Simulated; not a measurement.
# VSe₂: geometry relaxation (part 1 of 2)

System: VSe₂ (P-3m1, 3 atoms in the cell).
Method: DFT PBE+U+D3(BJ), scalar-relativistic, plane waves, PAW, Ueff = 3.25 eV on V d, spin-polarised.

The structure derives from an entry of the Crystallography Open Database. Figures and captions count atoms from 1; the log counts them from 0 in places.

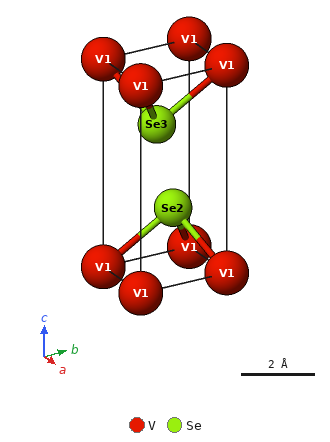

**Figure 1.** The input geometry (ball-and-stick view of the cell of the calculation, seen slightly off an axis; atoms are numbered from 1 in the order of the input). Near neighbours in the crystal (not all of them lie inside the picture): V has 6 Se at 2.53 Å; Se has 3 V at 2.53 Å.

## Input
```yaml
crystal:
  lattice:
    - [3.4887068487, 0.0, 0.0]
    - [-1.7443534243, 3.0213087573, 0.0]
    - [0.0, 0.0, 5.8665465926]
  atoms:
    - { symbol: V, position: [0.0, 0.0, 0.0], spin: 1.9 }
    - { symbol: Se, position: [0.3333333333, 0.6666666667, 0.2619979079] }
    - { symbol: Se, position: [0.6666666667, 0.3333333333, 0.7380020921] }
basis:
  ecutwfc: 420
  ecutrho_ratio: 4
kpoints:
  mp_grid: { grid: [10, 10, 6] }
hamiltonian:
  xc: pbe
  hubbard:
    sites:
      - { species: V, l: d, u_eff: 3.25, starting_ns: start.occupation_matrices }
    ns_hold: { iters: 6 }
  dispersion: d3bj
scf:
  occupations: { method: gaussian, width: 0.05 }
  lower_state_search: "off"
output:
  forces: true
  stress: true
  eigenvalues: true
  populations: true
magnetization:
  spin_polarized: true
relax:
  f_tol: 0.01
  max_steps: 40
  cell: { stress_tol: 0.1, fix: [volume] }
```

Launched with:
```bash
dft run input.yaml --threads 8 --pin off --max-ram 22528MiB --backend cpu --events-out ev --progress --plain --runs-dir out
```

## What the program printed
```
V: projections on atomic orbitals take those of the free atom [Ne] 3s2 3p6 3d3 4s2, of charge +0.00 (hamiltonian.pseudopotentials.projection_atoms); the dataset's partial waves leave at most 5.8e-7 of an orbital's norm unspanned inside its sphere
Se: projections on atomic orbitals take those of the free atom [Ar] 3d10 4s2 4p4, of charge +0.00 (hamiltonian.pseudopotentials.projection_atoms); the dataset's partial waves leave at most 2.3e-6 of an orbital's norm unspanned inside its sphere
hamiltonian.hubbard.sites[].starting_ns: atoms 0 take their starting occupation matrices from start.occupation_matrices, whose run converged (SHA-256 )
Engine: dft, x86_64-unknown-linux-gnu
Pseudopotentials: kind: paw
Pseudopotential: V, paw, valence charge 13, recommended cutoff 420 eV (normal), V.paw
Pseudopotential: Se, paw, valence charge 16, recommended cutoff 420 eV (normal), Se.paw
Functional definition: PBE
  parameter kappa = 0.804
  parameter beta = 0.06672455060314922
  exchange = pbe_x(kappa = kappa, mu = beta*pi^2/3)
  correlation = pbe_c(beta = beta)
Crystal: 3 atoms, lattice volume = 61.836 Å³
Basis set: ecut = 420 eV, 1201 PW (Γ), exchange–correlation on 48×48×80 points (8 copies of the dense FFT grid, shifted against one another)
Bands: 29, of which v1, the nominal top of the filled ones, is band 23 counted from 1 (22 counted from 0)
Symmetry: 12 space group operations
Space group: P-3m1 (ITA 164), of the structure as read, at distance tolerance 4.0e-5 Å
Magnetic group: BNS 164.85 (UNI 1315), of the structure as read, at distance tolerance 4.0e-5 Å
k-points: 72 of 600
Non-local potential: V, projectors of the file, l = 0: 3, l = 1: 2, l = 2: 3, l = 3: 1
Non-local potential: Se, projectors of the file, l = 0: 2, l = 1: 2, l = 2: 3, l = 3: 1
PAW form: soft (Blöchl's): semilocal exchange-correlation on the pseudo side does not see the compensation charge
PAW one-centre angular grid: V, 590 points (default); XC on 64 Gauss nodes
PAW one-centre angular grid: Se, 590 points (default); XC on 64 Gauss nodes
Initial density: superposition of atomic densities (chi_scale 0.1, normalization cell, long waves kept (reshape's long-wave potential 0.05 eV rms))
Starting moments: Σ|m| = 1.9 μB on 1 of 3 sites
Initial wavefunctions: pseudopotential atomic-orbital guess
Functional: x = pbe(κ = 0.804, μ = 0.2195149727645171), c = pbe(β = 0.06672455060314922)
SCF iter   1: F=—  HF=-13852.908583 eV  |F-HF|=—  |Δ(HF+E_count)|=         —  Δρ=8.15e-2 (↑8.15e-2 ↓4.97e-2)  dr2=2.35e1  dr2_m=2.98e-1  M=1.951 μB ∫|m|=2.668 μB  β_m=1.00  ethr=3.10e-3  ⟨swp⟩=5.5  Hψ=15088  notcnv=0
preconditioner: auto → Kerker (q_TF=auto, 2.588 Å⁻¹)  [metal: Δε(μ)=0.011 eV  Ē_g=8.337 eV  σ=0.050 eV  W_gap=0.12  n_scr=22 (ndim 8)  ℏωp=19.5 eV  f_vac=0.009  D(μ)=3.36/eV (n_scr^D=34)]
spin=Collinear: Kerker preconditioning applied to the charge; magnetization (m = ρ↑ − ρ↓) channel mixes plain (no charge-response kernel on spin).
SCF iter   2: F=—  HF=-13851.368719 eV  |F-HF|=—  |Δ(HF+E_count)|=    1.54e0  Δρ=3.37e-2 (↑3.37e-2 ↓1.77e-2)  dr2=2.17e0  dr2_m=1.27e-1  M=1.396 μB ∫|m|=2.526 μB  β_m=0.30  ethr=3.10e-3  ⟨swp⟩=3.0  Hψ=8153  notcnv=0  defer=221
SCF iter   3: F=—  HF=-13851.172567 eV  |F-HF|=—  |Δ(HF+E_count)|=   1.96e-1  Δρ=2.16e-2 (↑2.16e-2 ↓1.39e-2)  dr2=1.59e0  dr2_m=4.89e-2  M=1.423 μB ∫|m|=2.570 μB  β_m=1.00  ethr=3.10e-3  ⟨swp⟩=2.0  Hψ=5131  notcnv=0  defer=244
SCF iter   4: F=—  HF=-13850.868494 eV  |F-HF|=—  |Δ(HF+E_count)|=   3.04e-1  Δρ=6.49e-3 (↑6.49e-3 ↓5.82e-3)  dr2=9.05e-2  dr2_m=1.41e-3  M=1.367 μB ∫|m|=2.603 μB  β_m=0.30  ethr=3.10e-3  ⟨swp⟩=2.3  Hψ=6330  notcnv=0  defer=244
SCF iter   5: F=—  HF=-13850.860861 eV  |F-HF|=—  |Δ(HF+E_count)|=   7.63e-3  Δρ=4.94e-3 (↑4.94e-3 ↓4.18e-3)  dr2=5.78e-2  dr2_m=1.40e-3  M=1.357 μB ∫|m|=2.578 μB  β_m=0.30  ethr=2.01e-4  ⟨swp⟩=2.0  Hψ=5464  notcnv=0  defer=253
Mixer restart at iter 5: flushing history
spin-set hold released at iteration 5 (site moments contracting): the magnetisation degrees of freedom join the quasi-Newton model from the next iteration; the mixer history was flushed
SCF iter   6: F=—  HF=-13850.861541 eV  |F-HF|=—  |Δ(HF+E_count)|=   6.80e-4  Δρ=3.33e-3 (↑3.33e-3 ↓3.18e-3)  dr2=3.99e-2  dr2_m=4.82e-4  M=1.365 μB ∫|m|=2.584 μB  β_m=0.65  ethr=1.28e-4  ⟨swp⟩=2.0  Hψ=4512  notcnv=0  defer=253
SCF iter   7: F=—  HF=-13850.863667 eV  |F-HF|=—  |Δ(HF+E_count)|=   2.13e-3  Δρ=2.45e-3 (↑2.45e-3 ↓1.27e-3)  dr2=1.38e-2  dr2_m=4.03e-4  M=1.366 μB ∫|m|=2.572 μB  β_m=0.65  ethr=8.88e-5  ⟨swp⟩=2.1  Hψ=5930  notcnv=0  defer=254
Mixer restart at iter 7: flushing history
SCF iter   8: F=—  HF=-13850.863251 eV  |F-HF|=—  |Δ(HF+E_count)|=         —  Δρ=1.79e-3 (↑1.79e-3 ↓9.46e-4)  dr2=1.38e-2  dr2_m=1.65e-4  M=1.377 μB ∫|m|=2.591 μB  β_m=0.65  ethr=3.06e-5  ⟨swp⟩=2.1  Hψ=5650  notcnv=0  defer=254
SCF iter   9: F=—  HF=-13850.862962 eV  |F-HF|=—  |Δ(HF+E_count)|=   2.89e-4  Δρ=1.82e-3 (↑1.82e-3 ↓7.62e-4)  dr2=4.82e-3  dr2_m=2.24e-4  M=1.368 μB ∫|m|=2.571 μB  β_m=0.54  ethr=3.06e-5  ⟨swp⟩=2.0  Hψ=4892  notcnv=0  defer=254
SCF iter  10: F=—  HF=-13850.862602 eV  |F-HF|=—  |Δ(HF+E_count)|=   3.60e-4  Δρ=5.47e-4 (↑5.47e-4 ↓4.69e-4)  dr2=3.14e-3  dr2_m=4.91e-6  M=1.373 μB ∫|m|=2.582 μB  β_m=0.69  ethr=1.07e-5  ⟨swp⟩=2.2  Hψ=5375  notcnv=0  defer=252
SCF iter  11: F=—  HF=-13850.862583 eV  |F-HF|=—  |Δ(HF+E_count)|=   1.86e-5  Δρ=2.99e-4 (↑2.99e-4 ↓2.02e-4)  dr2=3.70e-4  dr2_m=4.02e-6  M=1.371 μB ∫|m|=2.575 μB  β_m=0.72  ethr=6.97e-6  ⟨swp⟩=2.0  Hψ=4751  notcnv=0  defer=252
SCF iter  12: F=—  HF=-13850.862607 eV  |F-HF|=—  |Δ(HF+E_count)|=   2.38e-5  Δρ=5.85e-5 (↑5.85e-5 ↓5.55e-5)  dr2=3.11e-5  dr2_m=6.27e-8  M=1.372 μB ∫|m|=2.575 μB  β_m=0.86  ethr=8.23e-7  ⟨swp⟩=2.0  Hψ=4940  notcnv=0  defer=248
SCF iter  13: F=—  HF=-13850.862615 eV  |F-HF|=—  |Δ(HF+E_count)|=   8.47e-6  Δρ=1.42e-5 (↑1.42e-5 ↓1.36e-5)  dr2=8.35e-7  dr2_m=7.83e-9  M=1.372 μB ∫|m|=2.575 μB  β_m=0.93  ethr=6.91e-8  ⟨swp⟩=2.0  Hψ=4970  notcnv=0  defer=248
SCF iter  14: F=—  HF=-13850.862616 eV  |F-HF|=—  |Δ(HF+E_count)|=   9.25e-7  Δρ=2.19e-5 (↑2.19e-5 ↓7.42e-6)  dr2=7.45e-7  dr2_m=3.80e-8  M=1.372 μB ∫|m|=2.574 μB  β_m=0.88  ethr=1.85e-9  ⟨swp⟩=2.0  Hψ=7014  notcnv=0  defer=248
SCF iter  15: F=—  HF=-13850.862616 eV  |F-HF|=—  |Δ(HF+E_count)|=   3.47e-9  Δρ=9.30e-6 (↑9.30e-6 ↓3.38e-6)  dr2=1.46e-7  dr2_m=6.03e-9  M=1.372 μB ∫|m|=2.574 μB  β_m=0.94  ethr=1.66e-9  ⟨swp⟩=2.9  Hψ=7187  notcnv=0  defer=248
SCF iter  16: F=-13850.862616 eV  HF=-13850.862616 eV  |F-HF|=1.43e-9  |Δ(HF+E_count)|=  3.38e-10  Δρ=1.13e-6 (↑1.13e-6 ↓6.28e-7)  dr2=2.60e-9  dr2_m=7.30e-11  M=1.372 μB ∫|m|=2.574 μB  ethr=2.22e-10  ⟨swp⟩=8.9  Hψ=15373  notcnv=0
SCF 1 converged in 16 iterations: F = -13850.862616 eV  dr2 = 2.60e-9
  greatest PAW one-centre occupation: 1.000 electrons in one spin orbital (limit 2), on the Se atom at site 2 (counted from 0), in its partial waves of l = 2
relax step   1: F+E_penalty+E_count = -13850.86261635 eV  Δ(F+E_penalty+E_count) = +0.000e0 eV  max|allowed force component| = 2.105e-2 eV/Å  Δτ_max = 0.0000 Å  P = +0.059 GPa  Ω = 61.836 Å³  fix = [volume]  reactions: volume +0.059 GPa  (16 SCF iters, dr2 threshold 1.00e-7 eV, accepted)
Basis set: ecut = 420 eV, 1189 PW (Γ), exchange–correlation on 48×48×80 points (8 copies of the dense FFT grid, shifted against one another)
Initial density: handed on by an earlier stage of this run
Starting moments: Σ|m| = 1.9 μB on 1 of 3 sites; this step starts from the density that it was given
Initial wavefunctions: those handed on with the density
iter 1 solved again at ethr=6.54e-8 eV; its pass at ethr=3.10e-3 eV (dr2=2.94e-5 eV) is discarded
SCF iter   1: F=—  HF=-13850.862651 eV  |F-HF|=—  |Δ(HF+E_count)|=         —  Δρ=1.86e-4 (↑1.40e-4 ↓1.86e-4)  dr2=2.90e-5  dr2_m=3.24e-6  M=1.373 μB ∫|m|=2.577 μB  β_m=0.30  ethr=6.54e-8  ⟨swp⟩=2.0  Hψ=16893  notcnv=0
preconditioner: auto → Kerker (q_TF=auto, 2.588 Å⁻¹)  [metal: Δε(μ)=0.003 eV  Ē_g=8.914 eV  σ=0.050 eV  W_gap=0.03  n_scr=22 (ndim 8)  ℏωp=19.5 eV  f_vac=0.020  D(μ)=1.81/eV (n_scr^D=10)]
spin=Collinear: Kerker preconditioning applied to the charge; magnetization (m = ρ↑ − ρ↓) channel mixes plain (no charge-response kernel on spin).
SCF iter   2: F=—  HF=-13850.862646 eV  |F-HF|=—  |Δ(HF+E_count)|=   4.71e-6  Δρ=1.31e-4 (↑1.08e-4 ↓1.31e-4)  dr2=1.46e-5  dr2_m=2.09e-6  M=1.373 μB ∫|m|=2.577 μB  β_m=0.65  ethr=6.44e-8  ⟨swp⟩=1.0  Hψ=4176  notcnv=0
SCF iter   3: F=—  HF=-13850.862643 eV  |F-HF|=—  |Δ(HF+E_count)|=   2.94e-6  Δρ=3.79e-5 (↑3.79e-5 ↓2.67e-5)  dr2=3.77e-6  dr2_m=4.66e-8  M=1.373 μB ∫|m|=2.578 μB  β_m=0.56  ethr=3.24e-8  ⟨swp⟩=2.0  Hψ=6669  notcnv=0
SCF iter   4: F=—  HF=-13850.862643 eV  |F-HF|=—  |Δ(HF+E_count)|=   2.71e-7  Δρ=1.69e-5 (↑1.69e-5 ↓1.12e-5)  dr2=2.62e-7  dr2_m=4.91e-8  M=1.373 μB ∫|m|=2.578 μB  β_m=0.78  ethr=8.38e-9  ⟨swp⟩=1.5  Hψ=4371  notcnv=0
SCF iter   5: F=—  HF=-13850.862643 eV  |F-HF|=—  |Δ(HF+E_count)|=   1.27e-7  Δρ=3.23e-6 (↑3.13e-6 ↓3.23e-6)  dr2=2.60e-8  dr2_m=1.59e-9  M=1.373 μB ∫|m|=2.578 μB  β_m=0.74  ethr=5.82e-10  ⟨swp⟩=2.2  Hψ=5724  notcnv=0
SCF iter   6: F=—  HF=-13850.862643 eV  |F-HF|=—  |Δ(HF+E_count)|=   2.64e-9  Δρ=1.24e-6 (↑1.24e-6 ↓1.18e-6)  dr2=4.59e-9  dr2_m=6.51e-11  M=1.373 μB ∫|m|=2.578 μB  β_m=0.81  ethr=5.78e-11  ⟨swp⟩=2.0  Hψ=7248  notcnv=0
SCF iter   7: F=—  HF=-13850.862643 eV  |F-HF|=—  |Δ(HF+E_count)|=   2.34e-9  Δρ=5.79e-7 (↑5.79e-7 ↓5.49e-7)  dr2=9.44e-10  dr2_m=9.62e-12  M=1.373 μB ∫|m|=2.578 μB  β_m=0.81  ethr=1.02e-11  ⟨swp⟩=1.5  Hψ=12005  notcnv=0
Mixer restart at iter 7: flushing history
SCF iter   8: F=—  HF=-13850.862643 eV  |F-HF|=—  |Δ(HF+E_count)|=         —  Δρ=5.76e-7 (↑5.53e-7 ↓5.76e-7)  dr2=9.36e-10  dr2_m=7.96e-12  M=1.373 μB ∫|m|=2.578 μB  β_m=0.81  ethr=2.10e-12  ⟨swp⟩=1.0  Hψ=4176  notcnv=0
SCF iter   9: F=—  HF=-13850.862645 eV  |F-HF|=—  |Δ(HF+E_count)|=   1.93e-6  Δρ=1.44e-5 (↑1.41e-5 ↓1.44e-5)  dr2=3.82e-8  dr2_m=9.76e-8  M=1.373 μB ∫|m|=2.579 μB  β_m=0.91  ethr=2.08e-12  ⟨swp⟩=3.9  Hψ=11295  notcnv=0
SCF iter  10: F=—  HF=-13850.862645 eV  |F-HF|=—  |Δ(HF+E_count)|=   4.18e-7  Δρ=1.73e-5 (↑1.73e-5 ↓4.32e-6)  dr2=1.35e-7  dr2_m=6.17e-8  M=1.373 μB ∫|m|=2.579 μB  β_m=0.95  ethr=2.08e-12  ⟨swp⟩=3.0  Hψ=8178  notcnv=0
SCF iter  11: F=—  HF=-13850.862645 eV  |F-HF|=—  |Δ(HF+E_count)|=   5.79e-8  Δρ=8.93e-6 (↑8.93e-6 ↓8.39e-6)  dr2=2.30e-7  dr2_m=1.92e-9  M=1.373 μB ∫|m|=2.579 μB  β_m=0.83  ethr=2.08e-12  ⟨swp⟩=3.0  Hψ=9059  notcnv=0
SCF iter  12: F=-13850.862645 eV  HF=-13850.862645 eV  |F-HF|=8.40e-10  |Δ(HF+E_count)|=   1.24e-8  Δρ=1.79e-6 (↑1.79e-6 ↓9.36e-7)  dr2=9.76e-10  dr2_m=9.22e-10  M=1.373 μB ∫|m|=2.579 μB  ethr=2.08e-12  ⟨swp⟩=1.4  Hψ=12786  notcnv=0
SCF 2 converged in 12 iterations: F = -13850.862645 eV  dr2 = 9.76e-10
relax step   2: F+E_penalty+E_count = -13850.86264533 eV  Δ(F+E_penalty+E_count) = -2.898e-5 eV  max|allowed force component| = 1.191e-2 eV/Å  Δτ_max = 0.0033 Å  P = -0.079 GPa  Ω = 61.836 Å³  fix = [volume]  reactions: volume -0.079 GPa  (12 SCF iters, dr2 threshold 2.77e-8 eV, accepted)
iter 1 solved again at ethr=9.52e-9 eV; its pass at ethr=3.10e-3 eV (dr2=4.29e-6 eV) is discarded
```

Timing: the PBE+U+D3(BJ) fixed-volume relaxation behind this (3 atoms in its input) took 7.8 s on 8 threads of Intel Xeon Platinum 8488C (Sapphire Rapids), with a peak memory of 0.71 GiB. The host was shared, so the time is rough. The program was a development build.
